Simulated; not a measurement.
# Rb2PtF6 (P-3m1): V_Rb, q = +1, part 2 of 2

How does the lattice of Rb2PtF6 (P-3m1) respond to V_Rb at charge +1, and which states lie at the filling edge? The model is a cell of 54 host atoms with 1 Rb taken out.

Plane-wave PAW DFT, PBEsol; relaxation and single points of a defect supercell at fixed charge in a uniform background.

So far: Set-up; Relaxation, PBEsol.

### Step 2. Relaxation, PBEsol (continued)

Level of this step: plane-wave PAW DFT, PBEsol; relaxation of all atoms of a defect supercell at fixed charge in a uniform background.

The steps of the relaxation:

```tsv
step	energy less that of the first step (eV)	largest force component (eV/Å)
1	0.0000	5.1836
2	-1.1366	0.5371
3	-1.2027	0.2990
4	-1.2679	0.0238
5	-1.2691	0.0038
```

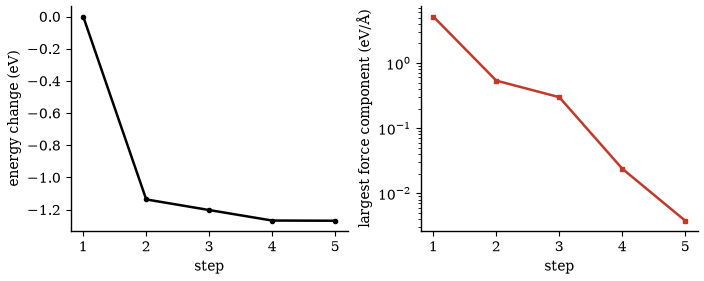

Energy and largest force along the relaxation.

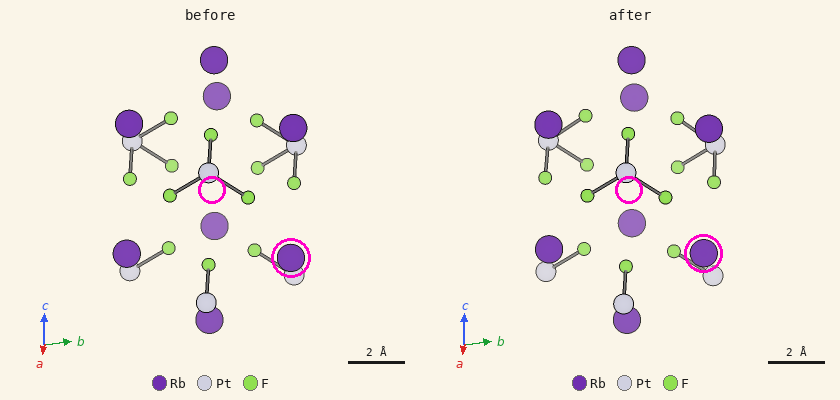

Before and after: the atoms that start within 5 Å of the centre. Rb5, which moves most, is ringed if it is among them. A ring with no atom in it marks the empty centre.

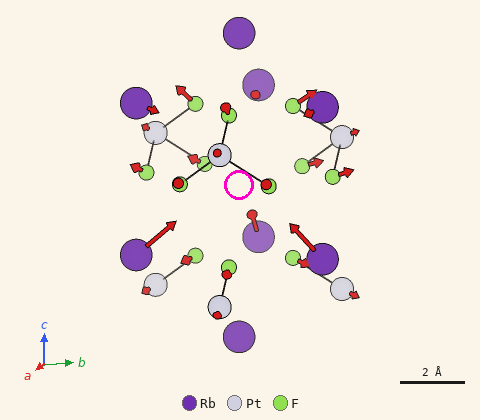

Displacements in the relaxation from the typed sites near the centre, exaggerated, the mean shift taken out; the longest in the cell stands for 0.25 Å. A ring marks the centre wherever it is empty.

The atoms that moved most (Å, from the sites as typed, ahead of the random displacement, the mean shift of all atoms taken out):

```tsv
atom	dx	dy	dz	length
Rb5	-0.001	-0.199	0.150	0.249
Rb4	-0.170	0.097	0.148	0.246
Rb3	0.169	0.097	0.149	0.245
F48	0.000	-0.125	0.079	0.148
F52	0.107	0.061	0.071	0.142
F46	-0.105	0.061	0.073	0.142
F11	0.089	0.052	0.026	0.106
F16	-0.087	0.052	0.028	0.105
```

The largest force component ends at 0.0038 eV/Å, within the tolerance of 0.02 eV/Å. The energy fell by 1.27 eV, counted from the randomly displaced start.

The atoms nearest to the centre after the run:

```tsv
atom	distance (Å)
F21	3.072
F19	3.072
F25	3.074
F9	3.075
F12	3.076
F15	3.077
F13	3.081
F16	3.084
F11	3.087
```

### Step 3. Single point

This run also reports how far each state near the gap is spread.

The input, qp1.point/input.yaml:

```yaml
crystal:
  checkpoint: "../qp1.relax_smeared.run"
  host: checkpoint
total_charge: 1
basis:
  ecutwfc: 420
  xc_grid: 2
hamiltonian:
  xc: pbesol
kpoints:
  mp_grid: { grid: [1, 1, 1], shift: [0.25, 0.25, 0.25] }
scf:
  occupations: { method: fermi_dirac, width: 0.01 }
  max_iter: 60
output:
  forces: true
  eigenvalues: true
  charged_corrections:
    epsilon: [2.49, 2.49, 2.36]
    static_epsilon: [6.36, 6.36, 7.24]
    defect_position: [0.333333, 0.333333, 0.355488]
  eigenstates: { localisation: true }
  populations: true
  band_densities: [{ bands: [v1, v1] }, { bands: [c1, c1] }]
  write_density: true
  write_potential: true
  volumetric_format: npy
  elf: true
checkpoint:
  read: "../qp1.relax_smeared.run"
  write: "../qp1.point.run"
  compress: false
  write_wavefunctions: false
  write_every: 100000
```

Started as:

```sh
dft run input.yaml --threads 4 --pin off --max-ram 6594MiB --backend cpu --events-out ev --progress --plain --runs-dir out
```

Numbers of over 12 decimals in the logs are rounded to 6 here.

Log:

```text
[...]
crystal.checkpoint: the structure is that of <dir>, a `relax` run, at its step 5: its result, under pbesol at a charge of 1 e; 53 atoms read, 0 with a starting moment; crystal.structure_sha256 for this input is
[...]
Crystal: 53 atoms, lattice volume = 884.083 Å³
Basis set: ecut = 420 eV, 17277 PW (Γ), exchange–correlation on 144×144×144 points (8 copies of the dense FFT grid, shifted against one another)
Bands: 282, of which v1, the nominal top of the filled ones, is band 229 counted from 1 (228 counted from 0)
Symmetry: 1 space group operations
[...]
k-points: 1
[...]
Stability of the state it starts from, as read at its close in the unpolarized treatment: not read negative (Ritz values of 1 − χ₀K, real part plus size of imaginary part, from 1.1 to 1.1, by its mixing steps under no symmetry)
[...]
SCF iter   1: F=—  HF=-138520.534164 eV  |F-HF|=—  |Δ(HF+E_count)|=         —  Δρ=2.38e-6  dr2=8.29e-8  ethr=5.73e-11  ⟨swp⟩=3.0  Hψ=702  notcnv=0
[...]
SCF iter   2: F=-138520.534164 eV  HF=-138520.534164 eV  |F-HF|=4.90e-8  |Δ(HF+E_count)|=   1.28e-9  Δρ=3.25e-6  dr2=5.99e-8  ethr=1.81e-11  ⟨swp⟩=6.0  Hψ=1365  notcnv=0
SCF 1 converged in 2 iterations: F = -138520.534164 eV  dr2 = 5.99e-8
[...]
WARN: The input density's exchange-correlation potential varies sharply where the density is thin. Do not read a vacuum level from v_tot or v_xc, or from such a field of the output density. [...]
SCF converged after 2 iterations
Free energy (F): -138520.534164 eV
[...]
Internal energy: -138520.488570 eV  (E = F + TS)
E sigma→0 (E₀):  -138520.511367 eV
Entropy (-TS):   -0.045594 eV (-0.860 meV/atom)
Fermi energy:    3.577128 eV
[...]
--- Forces (eV/Å), atoms counted from 1 ---
  atom   1  Rb    -0.00054781    -0.00040444    -0.00009674
  atom   2  Rb    -0.00017412    -0.00016612     0.00058164
  [... 6 atoms left out ...]
  atom   9  F     -0.00214087     0.00073041    -0.00137455
  [... 1 atom left out ...]
  atom  11  F     -0.00201619     0.00182446     0.00030050
  atom  12  F      0.00004074    -0.00056974     0.00094758
  atom  13  F      0.00060309    -0.00059591     0.00187811
  [... 1 atom left out ...]
  atom  15  F      0.00182108     0.00072024    -0.00093145
  atom  16  F      0.00174177     0.00251672    -0.00135475
  [... 2 atoms left out ...]
  atom  19  F      0.00041013    -0.00000687    -0.00015447
  [... 1 atom left out ...]
  atom  21  F      0.00012705     0.00018471    -0.00094602
  [... 3 atoms left out ...]
  atom  25  F      0.00077748     0.00005005    -0.00052804
  [... 20 atoms left out ...]
  atom  46  F     -0.00198949     0.00053794     0.00023985
  [... 7 atoms left out ...]
  max |Σ_I F_I| component: 1.10e-5 eV/Å
[...]
F Makov-Payne    = n/a  (the rows are of the electrons' constant alone; dft place-levels tells what screens the charge)
[...]
--- Band table (eV) ---
[...]
--- Löwdin populations: 53 sites ---
  site symbol       q [e]
     0     Rb      8.1668
     1     Rb      8.1668
  [... 6 atoms left out ...]
     8      F      7.4850
  [... 1 atom left out ...]
    10      F      7.4859
    11      F      7.4834
    12      F      7.4833
  [... 1 atom left out ...]
    14      F      7.4850
    15      F      7.4860
  [... 2 atoms left out ...]
    18      F      7.4827
  [... 1 atom left out ...]
    20      F      7.4816
  [... 3 atoms left out ...]
    24      F      7.4827
  [... 20 atoms left out ...]
    45      F      7.4823
  [... 7 atoms left out ...]
  spilling = 0.004220 (of n_electrons = 458.000000)
--- Band densities, each state counted as filled ---
  window                                       electrons  max residual (eV)  cut levels
  bands: [v1, v1]                               2.000000             2.6e-9           0
  bands: [c1, c1]                               2.000000             2.9e-9           0
```

The job ended after 10 s (4 threads of Arm Neoverse V2, shared host; peak memory 1.5 GiB).

From eigenstates.tsv, first k-point; energies on the run's zero. The participation number counts the atoms that a state is spread over, of 53; bands count from 0.

```tsv
spin	band	energy (eV)	occupation	participation	largest share on	share
both	224	3.514	2.00	20.9	Pt33	0.09
both	225	3.531	1.98	19.6	Pt33	0.12
both	226	3.562	1.63	20.2	Pt34	0.10
both	227	3.564	1.56	16.7	Pt34	0.12
both	228	3.567	1.49	17.1	Pt6	0.14
both	229	3.570	1.34	20.5	Pt33	0.10
both	230	6.436	0.00	9.0	Pt6	0.24
both	231	6.463	0.00	9.9	Pt33	0.20
both	232	6.465	0.00	9.0	Pt8	0.21
both	233	6.478	0.00	10.0	Pt34	0.19
both	234	6.543	0.00	18.3	Pt33	0.12
```

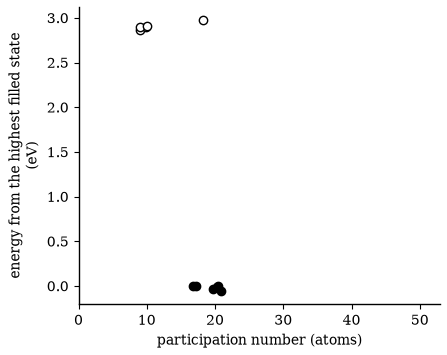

States next to the filling edge at the first k-point: energy against spread. Filled marks are occupied, open marks empty.

Valence electrons by atom (Löwdin), nearest atoms first, with the excess over far atoms of the same element, which can also hold differences between inequivalent host sites (the log counts sites from 0):

```tsv
atom	distance from the centre (Å)	electrons	excess
F21	3.07	7.482	-0.013
F19	3.07	7.483	-0.011
F25	3.07	7.483	-0.011
F9	3.07	7.485	-0.009
F12	3.08	7.483	-0.011
F15	3.08	7.485	-0.009
F13	3.08	7.483	-0.011
F16	3.08	7.486	-0.008
```

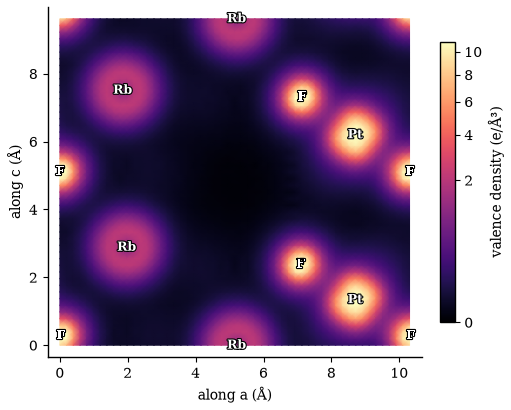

Valence density in the ac plane at fractional y = 0.333, through the centre, with atoms of Rb and Pt and F within 0.45 Å of it. It is the smooth field of the valence electrons, not physical close to the nuclei. The colour scale is stretched toward low values.

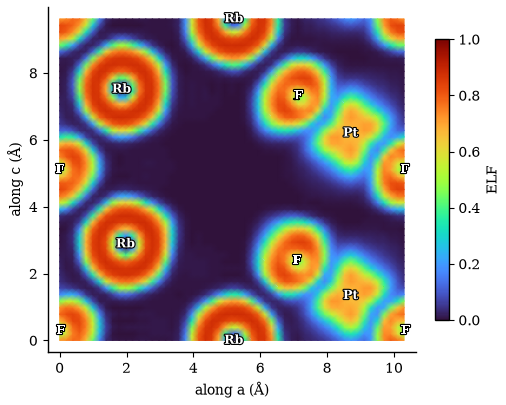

ELF in the ac plane at fractional y = 0.333, through the centre, with atoms of Rb and Pt and F within 0.45 Å of it. It is the smooth field of the valence electrons, not physical close to the nuclei.

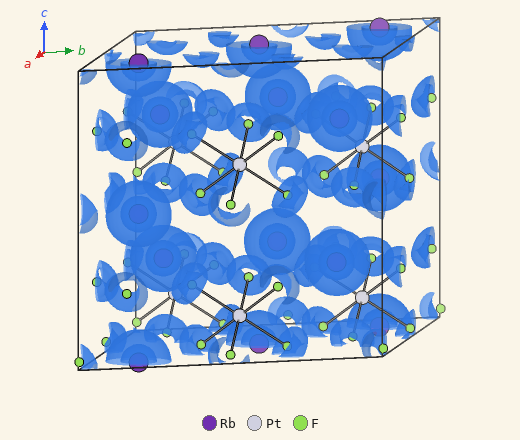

Surface of ELF = 0.81.

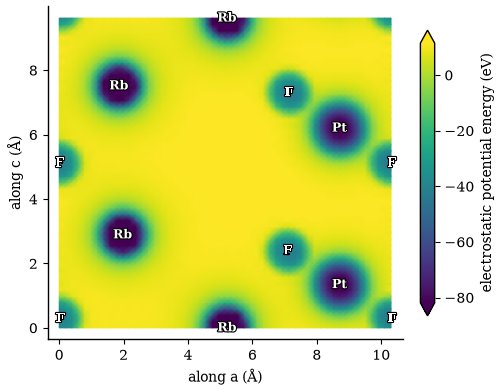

Electrostatic potential energy in the ac plane at fractional y = 0.333, through the centre, with atoms of Rb and Pt and F within 0.45 Å of it. With pseudopotentials it is smooth inside the atoms' cores, unlike the true potential.

From the caveats of place-levels on the PBEsol run of this state at one point at (¼, ¼, ¼), each cut to its opening words:

- charge +1: how wide its charge is, is not read beside other atoms or cores, and a band state would take no correction
- charge +1: its displacements don't fall off away from the defect: farther atoms stand 0.058 Å off the host's places

### Step 4. Results

```json
{"charge": "+1", "total moment": "none, the run has no spin polarisation", "energy over the lowest state of this charge, uncorrected": "0.04 eV", "energy gained in the first finished relaxation of this state as set up": "1.27 eV, from the randomly displaced start", "largest displacement from the ideal sites": "0.25 Å", "atoms nearest to the centre": "F 3.07, F 3.07, F 3.07, F 3.07, F 3.08, F 3.08, F 3.08, F 3.08, F 3.09 Å", "states at the filling edge": "filled in part"}
```

**Reading.** At charge +1 the cell relaxes by 1.27 eV from its start (a figure that depends in part on that start) in its first finished relaxation; after the last one (PBEsol) atoms stand up to 0.25 Å from the ideal sites. place-levels (PBEsol) holds charge +1 at 2 μB (lowest) and 0 μB (0.04 eV over the lowest), and puts (+1/0) at 0.00 eV (with band filling) above the valence top, with a gap of 2.67 eV. Another run of this charge, with another spin or start, lies 0.04 eV lower under PBEsol at one point at (¼, ¼, ¼), a margin that sampling or further relaxation can turn. The energy fell by 1.269 eV from the randomly displaced start; against the sites as typed, Rb5 ends farthest off, by 0.25 Å, once the mean shift is taken out. Under PBEsol at one point at (¼, ¼, ¼), some levels at the filling edge are filled in part, under a smearing of 0.01 eV. Fixed occupations did not converge here, and a width of 0.01 eV did. What this leaves open: one k-point off the zone centre stands for the whole zone; PBEsol makes the gap too small and tends to spread out bound carriers; spin–orbit coupling, which can matter with heavy atoms, is left out.

[Logs are printed without paths, hosts, clocks, repeated set-up lines and the standing remarks that a program may print on its own settings, such as how far it seeks lower states.]

[Hosts, paths, dates, database ids (printed as entryN), source tags and the programs' standing remarks are cut or masked in the printed files.]

[A defect's name tells the site on which it was built; relaxed atoms can leave that site.]

[For some hosts the program warned that the k-mesh of the response run may be too coarse for force constants and the static dielectric constant; such warnings are not shown here.]
